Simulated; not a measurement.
**BP (F-43m): V_P, q = +1**

One charge state (+1) of a vacancy in BP (F-43m), run in a cell of 54 host atoms with 1 P taken out.

Program: an electronic-structure code. Level of theory: plane-wave PAW DFT, r2SCAN and PBEsol; relaxation and single points of a defect supercell at fixed charge in a uniform background. Results are calculated unless marked as measured.

### Step 1. Starting point

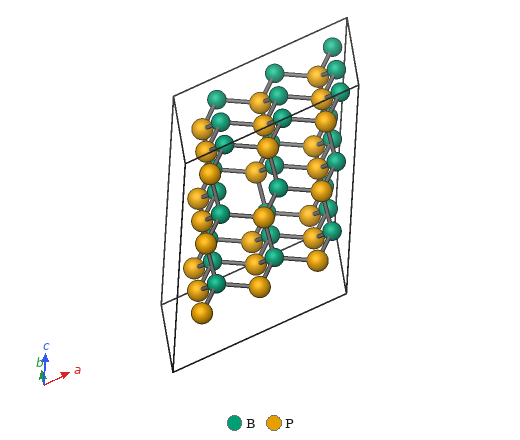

The cell as given, slightly off an axis (boron teal, phosphorus orange).

The cell holds 53 atoms: 27 B and 26 P. Cell: a = 9.623 Å, b = 9.623 Å, c = 9.623 Å, α = 60.0°, β = 60.0°, γ = 60.0°. It derives from BP (space group F-43m). Nearest the centre at fractional (0.250, 0.583, 0.583): B34 at 1.96 Å, B16 at 1.96 Å, B28 at 1.96 Å, B32 at 1.96 Å, P15 at 3.21 Å, P21 at 3.21 Å, P6 at 3.21 Å, P13 at 3.21 Å. The cell carries charge +1.

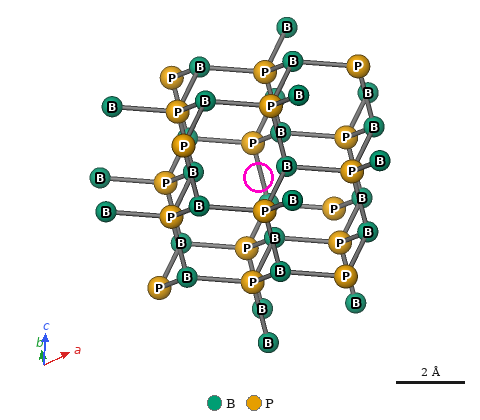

The atoms within 5 Å of the centre. A ring marks the centre wherever it is empty.

Structure file:

```xyz
53
Lattice="0.0000 6.8048 6.8048 6.8048 0.0000 6.8048 6.8048 6.8048 0.0000" Properties=species:S:1:pos:R:3 pbc="T T T"
B     0.0000    0.0000    0.0000
P     3.4024    3.4024    3.4024
B     2.2683    2.2683    0.0000
P     5.6707    5.6707    3.4024
B     4.5365    4.5365    0.0000
P     7.9389    7.9389    3.4024
B     2.2683    0.0000    2.2683
P     5.6707    3.4024    5.6707
B     4.5365    2.2683    2.2683
B     6.8048    4.5365    2.2683
P    10.2072    7.9389    5.6707
B     4.5365    0.0000    4.5365
P     7.9389    3.4024    7.9389
B     6.8048    2.2683    4.5365
P    10.2072    5.6707    7.9389
B     9.0731    4.5365    4.5365
P    12.4755    7.9389    7.9389
B     0.0000    2.2683    2.2683
P     3.4024    5.6707    5.6707
B     2.2683    4.5365    2.2683
P     5.6707    7.9389    5.6707
B     4.5365    6.8048    2.2683
P     7.9389   10.2072    5.6707
B     2.2683    2.2683    4.5365
P     5.6707    5.6707    7.9389
B     4.5365    4.5365    4.5365
P     7.9389    7.9389    7.9389
B     6.8048    6.8048    4.5365
P    10.2072   10.2072    7.9389
B     4.5365    2.2683    6.8048
P     7.9389    5.6707   10.2072
B     6.8048    4.5365    6.8048
P    10.2072    7.9389   10.2072
B     9.0731    6.8048    6.8048
P    12.4755   10.2072   10.2072
B     0.0000    4.5365    4.5365
P     3.4024    7.9389    7.9389
B     2.2683    6.8048    4.5365
P     5.6707   10.2072    7.9389
B     4.5365    9.0731    4.5365
P     7.9389   12.4755    7.9389
B     2.2683    4.5365    6.8048
P     5.6707    7.9389   10.2072
B     4.5365    6.8048    6.8048
P     7.9389   10.2072   10.2072
B     6.8048    9.0731    6.8048
P    10.2072   12.4755   10.2072
B     4.5365    4.5365    9.0731
P     7.9389    7.9389   12.4755
B     6.8048    6.8048    9.0731
P    10.2072   10.2072   12.4755
B     9.0731    9.0731    9.0731
P    12.4755   12.4755   12.4755
```

The host's dielectric constants go in as inputs: 9.31 for the electrons alone, 9.42 with the ions, computed on the host (DFPT, PBEsol, on the r2SCAN cell), and a cell off the functional's own equilibrium shifts the ionic part.

The cell's shortest repeat is 9.6 Å.

### Step 2. Geometry, r2SCAN

Each atom starts 0.05 Å or so off its site in a random direction: a symmetric start keeps its symmetry, and would miss off-centre moves and Jahn–Teller distortions. Forces are taken on a 2×2×2 shifted mesh. The cell holds 1 electron fewer than the neutral one, with a uniform background that keeps it neutral on the whole.

File qp1.relax/input.yaml:

```yaml
crystal:
  lattice:
    - [0.0, 2.26826757, 2.26826757]
    - [2.26826757, 0.0, 2.26826757]
    - [2.26826757, 2.26826757, 0.0]
  atoms:
    - { symbol: B, position: [0.0, 0.0, 0.0] }
    - { symbol: P, position: [0.75, 0.75, 0.75] }
  supercell: [3, 3, 3]
  defects: [{ vacancy: 9 }]
total_charge: 1
basis:
  ecutwfc: 500
  xc_grid: 2
hamiltonian:
  xc: r2scan
kpoints:
  mp_grid: { grid: [2, 2, 2], shift: [0.5, 0.5, 0.5] }
scf:
  occupations: { method: fixed }
  max_iter: 60
output:
  forces: true
  charged_corrections: { epsilon: 9.31, static_epsilon: 9.42 }
relax:
  f_tol: 0.02
  max_steps: 80
  random_displacement: { amplitude: 0.05, seed: 3615 }
checkpoint:
  write: "../qp1.relax.run"
  compress: false
  write_wavefunctions: true
  write_every: 100000
```

Started as:

```bash
dft run input.yaml --threads 4 --pin off --max-ram 7536MiB --backend cpu --events-out ev --progress --plain --runs-dir out
```

Numbers of over 12 decimals in the logs are rounded to 6 here.

Log:

```text
[... repeated set-up lines and file paths are left out, and long positions are rounded to six places ...]
Engine: dft, aarch64-unknown-linux-gnu
Pseudopotentials: kind: paw
Pseudopotential: B, paw, valence charge 3, recommended cutoff 500 eV (meta_gga), B.paw
Pseudopotential: P, paw, valence charge 5, recommended cutoff 500 eV (meta_gga), P.paw
Functional definition: r2SCAN
  parameter k0 = 0.174
  parameter k1 = 0.065
  parameter a1 = 4.9479
  exchange = r2scan_x(k0 = k0, k1 = k1, a1 = a1)
  correlation = r2scan_c
Crystal: 53 atoms, lattice volume = 630.197 Å³
Basis set: ecut = 500 eV, 16049 PW (Γ), exchange–correlation on 144×144×144 points (8 copies of the dense FFT grid, shifted against one another)
Bands: 158, of which v1, the nominal top of the filled ones, is band 105 counted from 1 (104 counted from 0)
Symmetry: 1 space group operations
k-points: 4 of 8 (time reversal used)
Non-local potential: B, projectors of the file, l = 0: 2, l = 1: 2, l = 2: 1
Non-local potential: P, projectors of the file, l = 0: 2, l = 1: 2, l = 2: 2
PAW form: soft (Blöchl's): semilocal exchange-correlation on the pseudo side does not see the compensation charge
PAW frozen core: B, regenerated for the run's functional (the file was generated under x = pbe(κ = 0.804, μ = 0.219515), c = pbe(β = 0.066725))
PAW frozen core: P, regenerated for the run's functional (the file was generated under x = pbe(κ = 0.804, μ = 0.219515), c = pbe(β = 0.066725))
PAW one-centre angular grid: B, 302 points (default); XC on 160 Gauss nodes
PAW one-centre angular grid: P, 302 points (default); XC on 160 Gauss nodes
Initial density: superposition of atomic densities (neutral atoms scaled as one to the charged cell's electrons: chi_scale 0, normalization atom), corrected by the library's trained network
Initial wavefunctions: pseudopotential atomic-orbital guess
Functional: x = r2scan, c = r2scan; τ floored in thin density (d = 2e-4 eV/Å³)
SCF iter   1: F=—  HF=-23992.623490 eV  |F-HF|=—  |Δ(HF+E_count)|=         —  Δρ=7.82e-3  dr2=1.31e0  dr2_τ=3.29e0  ethr=1.77e-3  ⟨swp⟩=5.0  Hψ=2231  notcnv=0  defer=200
preconditioner: auto → Resta (q_TF=auto, 2.272 Å⁻¹)  ε∞=4.6  [insulator: Δε(μ)=1.190 eV  Ē_g=11.309 eV  n_scr=136 (ndim 8)  ℏωp=21.4 eV  f_vac=0.000  ε∞_Penn≈4.6]
SCF iter   2: F=—  HF=-23993.294468 eV  |F-HF|=—  |Δ(HF+E_count)|=   6.71e-1  Δρ=4.63e-3  dr2=2.06e-1  dr2_τ=3.89e-3  ethr=6.26e-4  ⟨swp⟩=4.0  Hψ=1000  notcnv=0  defer=204
SCF iter   3: F=—  HF=-23993.263090 eV  |F-HF|=—  |Δ(HF+E_count)|=   3.14e-2  Δρ=1.32e-3  dr2=1.17e-2  dr2_τ=4.53e-4  ethr=9.80e-5  ⟨swp⟩=3.2  Hψ=725  notcnv=0  defer=204
SCF iter   4: F=—  HF=-23993.262946 eV  |F-HF|=—  |Δ(HF+E_count)|=   1.44e-4  Δρ=2.47e-4  dr2=4.72e-4  dr2_τ=3.92e-5  ethr=5.58e-6  ⟨swp⟩=3.0  Hψ=773  notcnv=0  defer=204
SCF iter   5: F=—  HF=-23993.262866 eV  |F-HF|=—  |Δ(HF+E_count)|=   7.96e-5  Δρ=7.24e-5  dr2=3.87e-5  dr2_τ=1.79e-6  ethr=2.25e-7  ⟨swp⟩=2.0  Hψ=1015  notcnv=0  defer=204
SCF iter   6: F=-23993.262886 eV  HF=-23993.262887 eV  |F-HF|=1.10e-6  |Δ(HF+E_count)|=   2.07e-5  Δρ=1.92e-5  dr2=3.73e-6  dr2_τ=1.69e-7  ethr=4.76e-9  ⟨swp⟩=5.0  Hψ=1954  notcnv=0
SCF 1 converged in 6 iterations: F = -23993.262886 eV  dr2 = 3.73e-6
  greatest PAW one-centre occupation: 0.775 electrons in one spin orbital (limit 2), on the P atom at site 48 (counted from 0), in its partial waves of l = 0
relax step   1: F+E_penalty+E_count = -23993.26288574 eV  Δ(F+E_penalty+E_count) = +0.000e0 eV  max|allowed force component| = 2.193e0 eV/Å  Δτ_max = 0.0000 Å  (6 SCF iters, dr2 threshold 1.00e-5 eV, accepted)
[... the SCF cycles and remarks between the steps are left out from here to the last step ...]
relax step   2: F+E_penalty+E_count = -23994.79117327 eV  Δ(F+E_penalty+E_count) = -1.528e0 eV  max|allowed force component| = 1.129e0 eV/Å  Δτ_max = 0.1468 Å  (5 SCF iters, dr2 threshold 1.00e-4 eV, accepted)
relax step   3: F+E_penalty+E_count = -23995.25120035 eV  Δ(F+E_penalty+E_count) = -4.600e-1 eV  max|allowed force component| = 7.516e-2 eV/Å  Δτ_max = 0.0585 Å  (5 SCF iters, dr2 threshold 7.97e-5 eV, accepted)
relax step   4: F+E_penalty+E_count = -23995.25534962 eV  Δ(F+E_penalty+E_count) = -4.149e-3 eV  max|allowed force component| = 2.245e-2 eV/Å  Δτ_max = 0.0256 Å  (6 SCF iters, accepted)
SCF iter   1: F=—  HF=-23995.255636 eV  |F-HF|=—  |Δ(HF+E_count)|=         —  Δρ=1.24e-4  dr2=1.13e-4  dr2_τ=3.96e-5  ethr=6.11e-7  ⟨swp⟩=5.0  Hψ=1267  notcnv=0  defer=203
SCF iter   2: F=—  HF=-23995.255653 eV  |F-HF|=—  |Δ(HF+E_count)|=   1.76e-5  Δρ=6.60e-5  dr2=2.32e-5  dr2_τ=3.06e-7  ethr=5.39e-8  ⟨swp⟩=3.0  Hψ=969  notcnv=0  defer=203
SCF iter   3: F=—  HF=-23995.255434 eV  |F-HF|=—  |Δ(HF+E_count)|=   2.19e-4  Δρ=1.49e-5  dr2=1.57e-6  dr2_τ=8.27e-8  ethr=1.11e-8  ⟨swp⟩=2.0  Hψ=734  notcnv=0  defer=203
SCF iter   4: F=—  HF=-23995.255434 eV  |F-HF|=—  |Δ(HF+E_count)|=   2.73e-8  Δρ=3.39e-6  dr2=1.06e-7  dr2_τ=3.87e-9  ethr=7.49e-10  ⟨swp⟩=2.8  Hψ=765  notcnv=0  defer=203
SCF iter   5: F=-23995.255434 eV  HF=-23995.255434 eV  |F-HF|=4.07e-10  |Δ(HF+E_count)|=   1.76e-8  Δρ=9.39e-7  dr2=9.19e-9  dr2_τ=3.51e-10  ethr=4.76e-11  ⟨swp⟩=4.8  Hψ=1746  notcnv=0
SCF 5 converged in 5 iterations: F = -23995.255434 eV  dr2 = 9.19e-9
relax step   5: F+E_penalty+E_count = -23995.25543432 eV  Δ(F+E_penalty+E_count) = -8.470e-5 eV  max|allowed force component| = 8.759e-3 eV/Å  Δτ_max = 0.0028 Å  (5 SCF iters, accepted)
NSCF: frozen V_eff on 4 k-points
the band table was solved once a step of the walk had ended and its energy, with any forces and stress, was formed, with the checks that follow a solve (3790 applications of the Hamiltonian). They found nothing against the state; [...]
iter 1 solved again at ethr=4.41e-12 eV; its pass at ethr=3.10e-3 eV (dr2=9.26e-9 eV) is discarded
SCF iter   1: F=—  HF=-23995.255434 eV  |F-HF|=—  |Δ(HF+E_count)|=         —  Δρ=9.40e-7  dr2=9.20e-9  dr2_τ=3.52e-10  ethr=4.41e-12  ⟨swp⟩=1.0  Hψ=1760  notcnv=0
SCF iter   2: F=-23995.255434 eV  HF=-23995.255434 eV  |F-HF|=9.90e-10  |Δ(HF+E_count)|=   1.20e-9  Δρ=5.83e-7  dr2=2.89e-9  dr2_τ=4.22e-11  ethr=4.38e-12  ⟨swp⟩=3.0  Hψ=1177  notcnv=0
SCF 6 converged in 2 iterations: F = -23995.255434 eV  dr2 = 2.89e-9
NSCF: frozen V_eff on 4 k-points
the band table was solved once a step of the walk had ended and its energy, with any forces and stress, was formed, with the checks that follow a solve (2363 applications of the Hamiltonian). They found nothing against the state; [...]
SCF converged after 2 iterations
Free energy (F): -23995.255434 eV
Harris-Foulkes:  -23995.255434 eV  (|F-HF|=9.90e-10)
Internal energy: -23995.255434 eV  (E = F + TS)
E sigma→0 (E₀):  -23995.255434 eV
Fermi energy:    8.420264 eV
--- Per-component energies (eV) ---
  E_band       = 428.431644
  E_kinetic    = 3175.658964
  E_local      = -2031.912996  (includes V_loc(G=0)·N_el)
  E_nonlocal   = 1159.967405
  E_hartree    = 551.457761
  E_xc         = -2383.352714
  E_vxc        = -2829.317423  (∫ρ·V_xc dr)
  E_paw        = -17130.923818  (= ΣΔE_a)
  E_vpaw       = -278.257329  (= ΣTr[D̂ρ^β])
  E_aug_tail   = -0.000026  (compensation charges beyond the density's cutoff)
  E_vtau       = 129.378007  (kinetic-family band-sum trace: ∫τ·v_τ [+ j·A + Jᵃ·Aᵃ] dr)
  E_ewald      = -7333.290178
  E_core_change = -2.859832  (= ΣΔE_core)
  E_smearing   = -0.000000  (= −TS)
  E_closure    = -0.000000  (closes the sum)
  E_deformation_potential = 15.871340  (in the stress; not in F)
  Σ components = -23995.255434   (vs F -23995.255434, Δ=0.00e0)
--- Forces (eV/Å), atoms counted from 1 ---
  atom   1  B      0.00372154    -0.00252457    -0.00397565
  atom   2  P      0.00181060    -0.00022583    -0.00117942
  [... 3 atoms left out ...]
  atom   6  P      0.00356908    -0.00051707     0.00004705
  [... 4 atoms left out ...]
  atom  11  P      0.00181402     0.00168947    -0.00465950
  [... 1 atom left out ...]
  atom  13  P      0.00357517     0.00086727    -0.00126886
  [... 1 atom left out ...]
  atom  15  P      0.00033362    -0.00612185     0.00084421
  atom  16  B      0.00447542    -0.00161963    -0.00272507
  [... 10 atoms left out ...]
  atom  27  P     -0.00404731     0.00098770     0.00175868
  atom  28  B     -0.00055000     0.00151010    -0.00232875
  [... 3 atoms left out ...]
  atom  32  B     -0.00048859    -0.00385172     0.00271479
  [... 1 atom left out ...]
  atom  34  B      0.00036500     0.00098598    -0.00012652
  [... 16 atoms left out ...]
  atom  51  P     -0.00288040     0.00116880     0.00516837
  [... 2 atoms left out ...]
  max |Σ_I F_I| component: 2.34e-3 eV/Å
--- Charged-cell corrections in eV (Makov–Payne, q = +1.000 e, ε = 9.420) ---
  F (periodic)     = -23995.255434  (uncorrected; the corrections below are reported, never added to it)
  E_corr1          = +0.257485  (monopole, q²α_M/2εL)
  F Makov-Payne    = -23994.997949  (F + E_corr1; no measured alignment; for a localised charge, not one spread in a band: unchecked)
  no potential alignment in this run, which stands beside a crystal: run the host's input off dft write-host-input, and read the two finished runs by dft place-levels (neither reads a slab, a wire or a sheet, whose cell leaves a vacuum)
--- Band table (eV) ---
  k-point 0: bands = ["-7.1889", "-6.1802", "-5.5696", "-5.5695", [... 150 left out ...] "14.9273", "15.1653", "15.5294", "15.5295"]
  k-point 1: bands = ["-6.8538", "-6.5083", "-6.1614", "-5.8852", [... 150 left out ...] "15.1899", "15.2417", "15.3518", "15.3540"]
  [... further k-points left out ...]
--- Relaxed structure (5 steps of the walk, 5 accepted, 0 SCFs on fresh bases) ---
  F+E_penalty+E_count = -23995.25543432 eV   max|allowed force component| = 8.759e-3 eV/Å
  atoms:
    - { symbol: B, position: [0.000577, -0.000430, -0.000169] }
    - { symbol: P, position: [0.250515, 0.249524, 0.249790] }
    [... 3 atoms left out ...]
    - { symbol: P, position: [0.249372, 0.251923, 0.916739] }
    [... 4 atoms left out ...]
    - { symbol: P, position: [0.249436, 0.581481, 0.916250] }
    [... 1 atom left out ...]
    - { symbol: P, position: [0.249378, 0.916467, 0.252189] }
    [... 1 atom left out ...]
    - { symbol: P, position: [0.249435, 0.916002, 0.581761] }
    - { symbol: B, position: [-0.023429, 0.674239, 0.674482] }
    [... 10 atoms left out ...]
    - { symbol: P, position: [0.583938, 0.581477, 0.581750] }
    - { symbol: B, position: [0.342199, 0.308590, 0.674517] }
    [... 3 atoms left out ...]
    - { symbol: B, position: [0.342204, 0.674232, 0.308871] }
    [... 1 atom left out ...]
    - { symbol: B, position: [0.341376, 0.673439, 0.673689] }
    [... 16 atoms left out ...]
    - { symbol: P, position: [0.919850, 0.916476, 0.581701] }
    [... 2 atoms left out ...]
```

It took 1.7 min on 4 threads of Arm Neoverse V2, shared host; peak memory 3 GiB; 6.6 min of CPU time.

Relaxation path:

```
step  energy less that of the first step (eV)  largest force component (eV/Å)
   1                                   0.0000                          2.1927
   2                                  -1.5283                          1.1293
   3                                  -1.9883                          0.0752
   4                                  -1.9925                          0.0225
   5                                  -1.9925                          0.0088
```

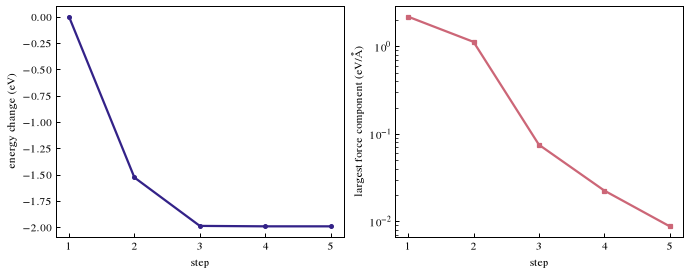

Energy and largest force along the relaxation.

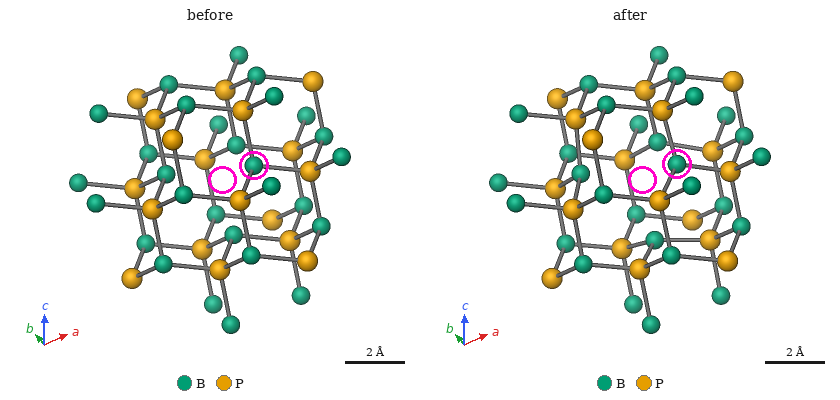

Before and after: the atoms that start within 5 Å of the centre. B28, which moves most, is ringed if it is among them. A ring with no atom in it marks the empty centre.

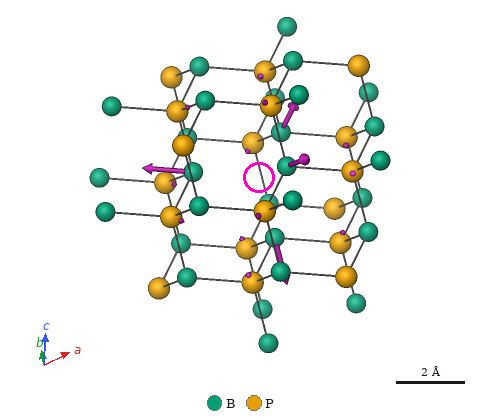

Displacements in the relaxation from the typed sites near the centre, exaggerated, the mean shift taken out; the longest in the cell stands for 0.19 Å. A ring marks the centre wherever it is empty.

The atoms that moved most (Å, from the sites as typed, ahead of the random displacement, the mean shift of all atoms taken out):

```
atom      dx      dy      dz  length
 B28  -0.109   0.111  -0.109   0.190
 B32  -0.109  -0.109   0.110   0.190
 B16   0.110  -0.109  -0.109   0.190
 B34   0.099   0.099   0.099   0.172
  P4   0.009  -0.020   0.009   0.024
 P45  -0.020   0.009   0.009   0.024
  P8   0.009   0.009  -0.020   0.024
 P27  -0.018  -0.010  -0.010   0.023
```

The largest force component ends at 0.0088 eV/Å, within the tolerance of 0.02 eV/Å. The energy fell by 1.99 eV, counted from the randomly displaced start.

The atoms nearest to the centre after the run:

```
atom  distance (Å)
 B34         2.136
 B16         2.148
 B32         2.157
 B28         2.159
 P15         3.191
 P51         3.192
 P45         3.192
 P11         3.192
 P47         3.193
 P13         3.196
  P8         3.197
 P27         3.197
  P4         3.198
  P6         3.199
 P25         3.203
 P21         3.204
```

[end of part 1 of 2]

[Logs are printed without paths, hosts, clocks, repeated set-up lines and the standing remarks that a program may print on its own settings, such as how far it seeks lower states.]

[Hosts, paths, dates, database ids (printed as entryN), source tags and the programs' standing remarks are cut or masked in the printed files.]

[A defect's name tells the site on which it was built; relaxed atoms can leave that site.]

[For some hosts the program warned that the k-mesh of the response run may be too coarse for force constants and the static dielectric constant; such warnings are not shown here.]
